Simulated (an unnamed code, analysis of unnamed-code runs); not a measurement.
# Migration in TeO2 (P4_12_12): V_O hop (2.6 Å), charge +2, part 3 of 3

Aim: the barrier of one jump in TeO2 (P4_12_12) at charge +2: V_O hop (2.6 Å). The model is a cell of 48 host atoms with 1 O taken out; O is the atom that moves.

unnamed code; plane-wave PAW DFT, LDA; nudged elastic band between two relaxed defect structures at fixed charge in a uniform background.

So far. Step 2 (Relaxation of the start point, charge +2): Among the atoms that came to bonding distance: O40–Te9 2.00 Å (from 2.68). Step 3 (Relaxation of the end point, charge +2): Among the atoms that came to bonding distance: Te13–O28 2.00 Å (from 2.68).

### 4. Nudged elastic band, charge +2

5 movable images are laid between the ends on a pair-potential path, which keeps atoms from colliding in the first guess. Each image feels the true force across the path and a spring force along it. The highest image is set to climb to the top of the path.

This step: plane-wave PAW DFT, LDA; nudged elastic band between two relaxed defect structures at fixed charge in a uniform background.

Contents of qp2.neb/input.yaml:

```yaml
crystal:
  lattice:
    - [-4.74415802, 4.74415802, 7.37272066]
    - [4.74415802, -4.74415802, 7.37272066]
    - [4.74415802, 4.74415802, -7.37272066]
  atoms:
    - { symbol: Te, position: [0.24153649, 0.24249952, 0.98052527] }
    - { symbol: Te, position: [0.24728146, 0.74353188, 0.48763496] }
    - { symbol: Te, position: [0.76413553, 0.24676583, 0.49049003] }
    - { symbol: Te, position: [0.74001314, 0.73814607, 0.9763316] }
    - { symbol: Te, position: [0.12419693, 0.11149463, 0.49604314] }
    - { symbol: Te, position: [0.12028267, 0.63234762, 0.00346453] }
    - { symbol: Te, position: [0.6136089, 0.12980155, -0.00501825] }
    - { symbol: Te, position: [0.61363269, 0.63329807, 0.50058229] }
    - { symbol: Te, position: [0.33616952, 0.36439429, 0.50771374] }
    - { symbol: Te, position: [0.38357995, 0.8692505, 0.00290999] }
    - { symbol: Te, position: [0.88124007, 0.36539748, -0.00131333] }
    - { symbol: Te, position: [0.87973907, 0.87003593, 0.50290308] }
    - { symbol: Te, position: [0.00664913, 0.00533094, 0.01502447] }
    - { symbol: Te, position: [-0.00017909, 0.51730418, 0.50920746] }
    - { symbol: Te, position: [0.51225715, 0.00868165, 0.51411861] }
    - { symbol: Te, position: [0.51282092, 0.51126603, 0.02125819] }
    - { symbol: O, position: [0.07951307, 0.03248163, 0.81109923] }
    - { symbol: O, position: [0.0808187, 0.53440875, 0.31118727] }
    - { symbol: O, position: [0.57451977, 0.05688093, 0.31244713] }
    - { symbol: O, position: [0.58041822, 0.52123859, 0.78459323] }
    - { symbol: O, position: [0.47914403, 0.01763375, 0.69007633] }
    - { symbol: O, position: [0.47380026, 0.52264073, 0.19283588] }
    - { symbol: O, position: [0.97551851, 0.01636302, 0.19375942] }
    - { symbol: O, position: [0.98209216, 0.50762496, 0.68445624] }
    - { symbol: O, position: [0.21284075, 0.2735679, 0.79369129] }
    - { symbol: O, position: [0.21469521, 0.78157031, 0.30458123] }
    - { symbol: O, position: [0.70341667, 0.28866529, 0.30438246] }
    - { symbol: O, position: [0.7175406, 0.78655561, 0.80429847] }
    - { symbol: O, position: [0.40605331, 0.21270643, 0.57411193] }
    - { symbol: O, position: [0.42204494, 0.72391194, 0.07959499] }
    - { symbol: O, position: [0.90862042, 0.21213716, 0.06391084] }
    - { symbol: O, position: [0.91172114, 0.71586651, 0.57199919] }
    - { symbol: O, position: [0.22483066, 0.17076431, 0.21619098] }
    - { symbol: O, position: [0.22673114, 0.65413257, 0.69374603] }
    - { symbol: O, position: [0.72927767, 0.16132346, 0.69619948] }
    - { symbol: O, position: [0.73290064, 0.66122159, 0.20420457] }
    - { symbol: O, position: [0.04460358, 0.35301165, 0.9499606] }
    - { symbol: O, position: [0.04392034, 0.86075563, 0.45692774] }
    - { symbol: O, position: [0.54382045, 0.85036278, 0.95025581] }
    - { symbol: O, position: [0.1613339, 0.3309412, 0.53702913] }
    - { symbol: O, position: [0.15008575, 0.84016798, 0.04323202] }
    - { symbol: O, position: [0.64748181, 0.34167818, 0.04435803] }
    - { symbol: O, position: [0.65370326, 0.83988427, 0.54501677] }
    - { symbol: O, position: [0.39457003, 0.09265039, 0.92735819] }
    - { symbol: O, position: [0.39722493, 0.59376924, 0.43617764] }
    - { symbol: O, position: [0.90110912, 0.10229645, 0.43664264] }
    - { symbol: O, position: [0.89931433, 0.59579813, 0.92976453] }
total_charge: 2
basis:
  ecutwfc: 420
  xc_grid: 2
hamiltonian:
  xc: lda
kpoints:
  mp_grid: { grid: [1, 1, 1], shift: [0.25, 0.25, 0.25] }
scf:
  occupations: { method: fixed }
  max_iter: 60
output:
  forces: true
neb:
  images: 5
  f_tol: 0.05
  climbing: true
  initial_path: idpp
  max_iterations: 45
  order_check: true
  final_atoms:
    - { symbol: Te, position: [0.23766156, 0.23623529, 0.97575975] }
    - { symbol: Te, position: [0.24138405, 0.74289757, 0.48335936] }
    - { symbol: Te, position: [0.74328477, 0.2362376, 0.4792163] }
[... 5 atom lines left out ...]
    - { symbol: Te, position: [0.39837406, 0.38685798, 0.51307251] }
    - { symbol: Te, position: [0.38557826, 0.86426468, -0.00548577] }
[... 2 atom lines left out ...]
    - { symbol: Te, position: [-0.04681761, -0.04105288, -0.03275019] }
[... 5 atom lines left out ...]
    - { symbol: O, position: [0.59199451, 0.01714731, 0.29734064] }
    - { symbol: O, position: [0.58936044, 0.52386055, 0.79444929] }
[... 6 atom lines left out ...]
    - { symbol: O, position: [0.72771781, 0.27042051, 0.30142025] }
[... 1 atom line left out ...]
    - { symbol: O, position: [0.38695567, 0.19749267, 0.51380928] }
[... 3 atom lines left out ...]
    - { symbol: O, position: [0.52346166, 0.32588465, 0.41011183] }
[... 10 atom lines left out ...]
    - { symbol: O, position: [0.40562517, 0.09643333, 0.94664739] }
    - { symbol: O, position: [0.42220766, 0.60460756, 0.4698748] }
[... 1 atom line left out ...]
    - { symbol: O, position: [0.90635786, 0.59839414, 0.95469328] }
```

On the command line:

```bash
> dft run input.yaml --threads 8 --pin off --max-ram 14131MiB --backend cpu --events-out ev --progress --plain --runs-dir out
```

Numbers of over 12 decimals in the logs are rounded to 6 here.

What it wrote:

```text
[...]
Warning: neb: disabling space-group detection — the band's intermediate images generally break the endpoint symmetry, so the full k-mesh is solved, and no spatial operation symmetrises the density, except that a semilocal band can use its path's symmetry [...]
[...]
parallel-image band execution: 5 concurrent image workers
NEB image 0
Crystal: 47 atoms, lattice volume = 663.752 Å³
Basis set: ecut = 420 eV, 13009 PW (Γ), exchange–correlation on 144×144×144 points (8 copies of the dense FFT grid, shifted against one another)
Bands: 267, of which v1, the nominal top of the filled ones, is band 220 counted from 1 (219 counted from 0)
Symmetry: 1 space group operations
k-points: 1
[...]
SCF iter   1: F=—  HF=-126437.224746 eV  |F-HF|=—  |Δ(HF+E_count)|=         —  Δρ=1.16e-2  dr2=1.14e0  ethr=1.77e-3  ⟨swp⟩=5.0  Hψ=904  notcnv=0  defer=45
[...]
SCF iter  11: F=-126436.838775 eV  HF=-126436.838775 eV  |F-HF|=9.90e-10  |Δ(HF+E_count)|=   5.41e-8  Δρ=1.30e-6  dr2=1.44e-8  ethr=2.27e-11  ⟨swp⟩=3.0  Hψ=888  notcnv=0
SCF 1 converged in 11 iterations: F = -126436.838775 eV  dr2 = 1.44e-8
[...]
NSCF: frozen V_eff on 1 k-points
NEB image 6
SCF iter   1: F=—  HF=-126437.224851 eV  |F-HF|=—  |Δ(HF+E_count)|=         —  Δρ=1.16e-2  dr2=1.14e0  ethr=1.77e-3  ⟨swp⟩=5.0  Hψ=903  notcnv=0  defer=45
[...]
SCF iter  11: F=-126436.838886 eV  HF=-126436.838886 eV  |F-HF|=9.75e-10  |Δ(HF+E_count)|=   5.35e-8  Δρ=1.30e-6  dr2=1.44e-8  ethr=2.27e-11  ⟨swp⟩=3.0  Hψ=886  notcnv=0
SCF 2 converged in 11 iterations: F = -126436.838886 eV  dr2 = 1.44e-8
[...]
NEB end point (image 0): max|allowed force component| = 1.375e-2 eV/Å (the criterion of neb.relax_end_points is 1.000e-2)
NEB end point (image 6): max|allowed force component| = 6.437e-3 eV/Å (the criterion of neb.relax_end_points is 1.000e-2)
NEB image 1
SCF iter   1: F=—  HF=-126436.442662 eV  |F-HF|=—  |Δ(HF+E_count)|=         —  Δρ=1.17e-2  dr2=1.18e0  ethr=1.77e-3  ⟨swp⟩=5.0  Hψ=904  notcnv=0  defer=45
[...]
SCF iter  11: F=-126436.049595 eV  HF=-126436.049595 eV  |F-HF|=4.31e-9  |Δ(HF+E_count)|=   9.23e-9  Δρ=1.81e-6  dr2=2.60e-8  ethr=2.27e-11  ⟨swp⟩=4.0  Hψ=724  notcnv=0
SCF 3 converged in 11 iterations: F = -126436.049595 eV  dr2 = 2.60e-8
NEB image 2
SCF iter   1: F=—  HF=-126435.884300 eV  |F-HF|=—  |Δ(HF+E_count)|=         —  Δρ=1.21e-2  dr2=1.42e0  ethr=1.77e-3  ⟨swp⟩=5.0  Hψ=903  notcnv=0  defer=45
[...]
SCF iter  11: F=-126435.421016 eV  HF=-126435.421016 eV  |F-HF|=3.21e-8  |Δ(HF+E_count)|=   2.85e-8  Δρ=2.86e-6  dr2=5.58e-8  ethr=2.27e-11  ⟨swp⟩=4.0  Hψ=803  notcnv=0
SCF 4 converged in 11 iterations: F = -126435.421016 eV  dr2 = 5.58e-8
NEB image 3
SCF iter   1: F=—  HF=-126435.872824 eV  |F-HF|=—  |Δ(HF+E_count)|=         —  Δρ=1.23e-2  dr2=1.51e0  ethr=1.77e-3  ⟨swp⟩=5.0  Hψ=901  notcnv=0  defer=45
[...]
SCF iter  11: F=-126435.375120 eV  HF=-126435.375120 eV  |F-HF|=2.08e-8  |Δ(HF+E_count)|=   1.84e-8  Δρ=2.44e-6  dr2=3.99e-8  ethr=2.27e-11  ⟨swp⟩=4.0  Hψ=790  notcnv=0
SCF 5 converged in 11 iterations: F = -126435.375120 eV  dr2 = 3.99e-8
NEB image 4
SCF iter   1: F=—  HF=-126436.246804 eV  |F-HF|=—  |Δ(HF+E_count)|=         —  Δρ=1.21e-2  dr2=1.39e0  ethr=1.77e-3  ⟨swp⟩=5.0  Hψ=905  notcnv=0  defer=45
[...]
SCF iter  11: F=-126435.783647 eV  HF=-126435.783647 eV  |F-HF|=5.72e-9  |Δ(HF+E_count)|=   1.07e-8  Δρ=1.93e-6  dr2=2.65e-8  ethr=2.27e-11  ⟨swp⟩=4.0  Hψ=724  notcnv=0
SCF 6 converged in 11 iterations: F = -126435.783647 eV  dr2 = 2.65e-8
NEB image 5
SCF iter   1: F=—  HF=-126436.843457 eV  |F-HF|=—  |Δ(HF+E_count)|=         —  Δρ=1.18e-2  dr2=1.24e0  ethr=1.77e-3  ⟨swp⟩=5.0  Hψ=903  notcnv=0  defer=45
[...]
SCF iter  11: F=-126436.428717 eV  HF=-126436.428717 eV  |F-HF|=3.91e-9  |Δ(HF+E_count)|=   7.06e-9  Δρ=1.95e-6  dr2=3.15e-8  ethr=2.27e-11  ⟨swp⟩=4.0  Hψ=724  notcnv=0
SCF 7 converged in 11 iterations: F = -126436.428717 eV  dr2 = 3.15e-8
NEB iter   1: max|band force component| = 1.792e0 eV/Å  barrier→ = 1.4637 eV  barrier← = 1.4638 eV  Δτ_max = 0.1982 Å  (77 SCF iters)
[... from here on, the SCF cycles and remarks between the steps are left out ...]
NEB iter   2: max|band force component| = 8.875e-1 eV/Å  barrier→ = 0.9234 eV  barrier← = 0.9235 eV  Δτ_max = 0.2000 Å  (52 SCF iters)
NEB iter   3: max|band force component| = 6.481e-1 eV/Å  barrier→ = 0.8112 eV  barrier← = 0.8113 eV  Δτ_max = 0.0632 Å  (48 SCF iters)
NEB iter   4: max|band force component| = 1.981e-1 eV/Å  barrier→ = 0.7322 eV  barrier← = 0.7323 eV  CI = image 3  Δτ_max = 0.1996 Å  (45 SCF iters)
NEB iter   5: max|band force component| = 6.510e-1 eV/Å  barrier→ = 0.7254 eV  barrier← = 0.7255 eV  CI = image 3  Δτ_max = 0.0514 Å  (46 SCF iters)
NEB iter   6: max|band force component| = 1.827e-1 eV/Å  barrier→ = 0.7112 eV  barrier← = 0.7113 eV  CI = image 3  Δτ_max = 0.0823 Å  (42 SCF iters)
NEB iter   7: max|band force component| = 2.378e-1 eV/Å  barrier→ = 0.6983 eV  barrier← = 0.6985 eV  CI = image 3  Δτ_max = 0.0412 Å  (45 SCF iters)
NEB iter   8: max|band force component| = 1.382e-1 eV/Å  barrier→ = 0.6892 eV  barrier← = 0.6893 eV  CI = image 3  Δτ_max = 0.0412 Å  (41 SCF iters)
NEB iter   9: max|band force component| = 2.209e-1 eV/Å  barrier→ = 0.6846 eV  barrier← = 0.6847 eV  CI = image 3  Δτ_max = 0.0206 Å  (42 SCF iters)
NEB iter  10: max|band force component| = 1.231e-1 eV/Å  barrier→ = 0.6819 eV  barrier← = 0.6820 eV  CI = image 3  Δτ_max = 0.0206 Å  (36 SCF iters)
NEB iter  11: max|band force component| = 6.625e-2 eV/Å  barrier→ = 0.6803 eV  barrier← = 0.6804 eV  CI = image 3  Δτ_max = 0.0216 Å  (35 SCF iters)
NEB iter  12: max|band force component| = 3.937e-2 eV/Å  barrier→ = 0.6794 eV  barrier← = 0.6795 eV  CI = image 3  CI's point: of a kind that is not told: the force calls were inconclusive, a negative curvature could not be distinguished from the path's own, the only one lies far off the path, or fixed occupations may fill a level only in part  Δτ_max = 0.0000 Å  (374 SCF iters)
SCF converged after 7 iterations
Free energy (F): -126436.159395 eV
[...]
Internal energy: -126436.159395 eV  (E = F + TS)
E sigma→0 (E₀):  -126436.159395 eV
Fermi energy:    8.667894 eV
[...]
--- Forces (eV/Å), atoms counted from 1 ---
  atom   1  Te     0.00389141    -0.00908166    -0.00634340
  atom   2  Te    -0.00272964     0.00765749     0.00795848
  atom   3  Te    -0.01250393     0.00293150    -0.01028950
  [... 5 atoms left out ...]
  atom   9  Te     0.00535115    -0.00994539     0.00021134
  [... 3 atoms left out ...]
  atom  13  Te     0.00600059    -0.01394091     0.00794972
  [... 5 atoms left out ...]
  atom  19  O      0.01171167     0.00719043     0.00645569
  atom  20  O      0.00825446     0.00220618    -0.00057465
  [... 6 atoms left out ...]
  atom  27  O      0.00245021     0.00052197     0.00410993
  [... 1 atom left out ...]
  atom  29  O      0.00877553    -0.00849963    -0.01079318
  [... 3 atoms left out ...]
  atom  33  O      0.00048740    -0.00209128    -0.00032329
  [... 11 atoms left out ...]
  atom  45  O      0.00258149    -0.00988033    -0.01203024
  [... 2 atoms left out ...]
  max |Σ_I F_I| component: 1.39e-5 eV/Å
--- Band table (eV) ---
[...]
this run last wrote the band of iteration 12 to <dir>
--- NEB band (7 images, 12 band iterations, 883 SCF iterations) ---
  forward barrier  = 0.679380 eV
  backward barrier = 0.679491 eV
  climbing image's point = of a kind that is not told: the force calls were inconclusive, a negative curvature could not be distinguished from the path's own, the only one lies far off the path, or fixed occupations may fill a level only in part (lowest [...]
  energies are F+E_penalty+E_count in eV, relative to image 0
  image     s (Å)  Δ vs image 0  max|band force component| (eV/Å)
      0    0.0000      0.000000                                 —
      1    0.6615      0.062892                          1.860e-2
      2    1.3229      0.456613                          3.937e-2
  *   3    1.9843      0.679380                          2.955e-2
      4    2.6834      0.509709                          2.638e-2
      5    3.3825      0.126820                          2.553e-2
      6    4.0817     -0.000111                                 —
  climbing-image geometry (image 3):
  cell:  # Å, volume = 663.7523 Å³
    - [-4.74415802, 4.74415802, 7.37272066]
    - [4.74415802, -4.74415802, 7.37272066]
    - [4.74415802, 4.74415802, -7.37272066]
  atoms:
    - { symbol: Te, position: [0.243558, 0.238586, 0.984515] }
    - { symbol: Te, position: [0.242973, 0.740767, 0.485714] }
    - { symbol: Te, position: [0.755676, 0.233873, 0.485126] }
    - { symbol: Te, position: [0.747814, 0.732234, 0.977997] }
    - { symbol: Te, position: [0.136908, 0.140382, 0.517452] }
    - { symbol: Te, position: [0.127055, 0.629043, 0.005166] }
    - { symbol: Te, position: [0.615409, 0.133075, -0.002992] }
    - { symbol: Te, position: [0.615274, 0.633269, 0.484254] }
    - { symbol: Te, position: [0.358333, 0.385351, 0.508156] }
    - { symbol: Te, position: [0.385701, 0.865300, -0.003023] }
    - { symbol: Te, position: [0.885356, 0.364412, -0.000151] }
    - { symbol: Te, position: [0.883749, 0.869552, 0.497859] }
    - { symbol: Te, position: [-0.016060, -0.019892, -0.001548] }
    - { symbol: Te, position: [-0.002274, 0.507842, 0.513196] }
    - { symbol: Te, position: [0.501325, 0.015607, 0.514463] }
    - { symbol: Te, position: [0.504649, 0.505870, 0.009534] }
    - { symbol: O, position: [0.084969, 0.024395, 0.799362] }
    - { symbol: O, position: [0.093010, 0.520353, 0.303072] }
    - { symbol: O, position: [0.593044, 0.022061, 0.299893] }
    - { symbol: O, position: [0.606769, 0.508500, 0.739194] }
    - { symbol: O, position: [0.471478, 0.033229, 0.696094] }
    - { symbol: O, position: [0.469313, 0.533676, 0.193371] }
    - { symbol: O, position: [0.976085, 0.030382, 0.204388] }
    - { symbol: O, position: [0.966613, 0.523257, 0.693100] }
    - { symbol: O, position: [0.235784, 0.283992, 0.813973] }
    - { symbol: O, position: [0.236664, 0.773741, 0.310660] }
    - { symbol: O, position: [0.712674, 0.277776, 0.304701] }
    - { symbol: O, position: [0.766172, 0.804027, 0.831864] }
    - { symbol: O, position: [0.391391, 0.226992, 0.575169] }
    - { symbol: O, position: [0.398716, 0.707447, 0.053405] }
    - { symbol: O, position: [0.903363, 0.201426, 0.050275] }
    - { symbol: O, position: [0.890555, 0.709050, 0.550519] }
    - { symbol: O, position: [0.332991, 0.222613, 0.273101] }
    - { symbol: O, position: [0.210538, 0.667401, 0.690770] }
    - { symbol: O, position: [0.716650, 0.169404, 0.690989] }
    - { symbol: O, position: [0.717182, 0.663604, 0.179391] }
    - { symbol: O, position: [0.037135, 0.340553, 0.933295] }
    - { symbol: O, position: [0.037079, 0.837713, 0.432969] }
    - { symbol: O, position: [0.532868, 0.820416, 0.919770] }
    - { symbol: O, position: [0.145744, 0.348526, 0.555332] }
    - { symbol: O, position: [0.143967, 0.842347, 0.049826] }
    - { symbol: O, position: [0.647707, 0.350437, 0.060045] }
    - { symbol: O, position: [0.645517, 0.850321, 0.548638] }
    - { symbol: O, position: [0.401984, 0.092010, 0.940884] }
    - { symbol: O, position: [0.419270, 0.602100, 0.465879] }
    - { symbol: O, position: [0.915361, 0.110856, 0.466917] }
    - { symbol: O, position: [0.919880, 0.605957, 0.968494] }
```

Run time: 8.9 min. Hardware: 8 threads of Arm Neoverse V2, shared host; peak memory 4.7 GiB.

The path, image by image:

```
image  path (Å)  energy (eV)     O33: x, y, z (Å)
    0     0.000       0.0000  0.769, 1.282, 1.323
    1     0.661       0.0629  0.803, 1.292, 1.398
    2     1.323       0.4566  0.785, 1.477, 1.640
    3     1.984       0.6794  0.772, 1.819, 2.083
    4     2.683       0.5097  0.753, 2.276, 2.502
    5     3.383       0.1268  0.812, 2.684, 2.897
    6     4.082      -0.0001  1.008, 2.883, 3.238
```

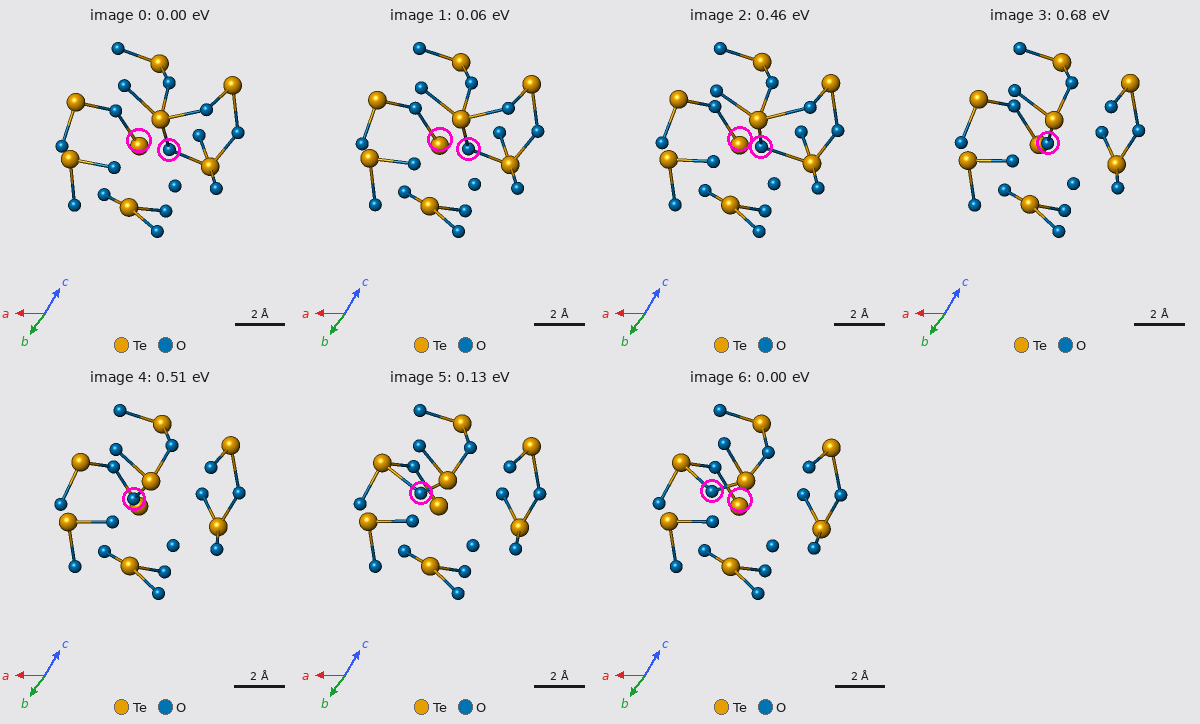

Images along the path; O33 is ringed. A ring with no atom in it marks the middle of the ideal hop. Bonds to atoms that aren't drawn are left out.

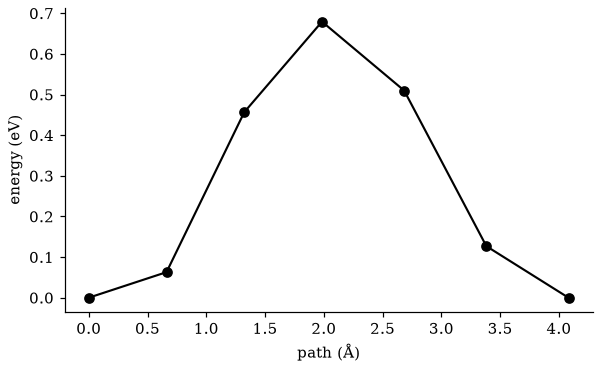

Energy along the path.

Read from the output:

```yaml
free_energy: -126436.1594 eV
barrier_forward: 0.6794 eV
barrier_backward: 0.6795 eV
end_less_start: -1.11e-4 eV
hop_length: 2.508 Å
```

Track of the atom that was set to move:

```
image  x (Å)  y (Å)  z (Å)  nearest neighbour  distance (Å)
    0  0.769  1.282  1.323                 Te         1.938
    1  0.803  1.292  1.398                 Te         1.966
    2  0.785  1.477   1.64                 Te         1.952
    3  0.772  1.819  2.083                 Te         1.859
    4  0.753  2.276  2.502                 Te         1.845
    5  0.812  2.684  2.897                 Te         1.871
    6  1.008  2.883  3.238                 Te         1.885
```

The band met its tolerance of 0.05 eV/Å after 12 iterations, with image 3 on top (the start counts as 0). O33, which moves farthest between the ends, has 2 Te at 1.94 to 2.03 Å nearest at the start and 1 Te at 1.86 Å at the top.

### 5. Results

```json
{"barrier forward": "0.68 eV", "barrier backward": "0.68 eV", "end less start": "0.00 eV", "hop length": "2.51 Å", "band iterations, as the log counts them": "12"}
```

In words: The top of the band lies 0.68 eV above the start and 0.68 eV above the end. With an assumed prefactor of 1e13 per second it gives one hop a second along this one path at about 260 K; whether such hops link up through the crystal wasn't checked. No image-charge correction is applied; it largely cancels along a path if the charge stays localised alike. What this leaves open: one k-point off the zone centre stands for the whole zone; spin–orbit coupling, which can matter with heavy atoms, is left out.

[Logs are printed without paths, hosts, clocks, repeated set-up lines and the standing remarks that a program may print on its own settings, such as how far it seeks lower states.]

[Hosts, paths, dates, database ids (printed as entryN), source tags and the programs' standing remarks are cut or masked in the printed files.]
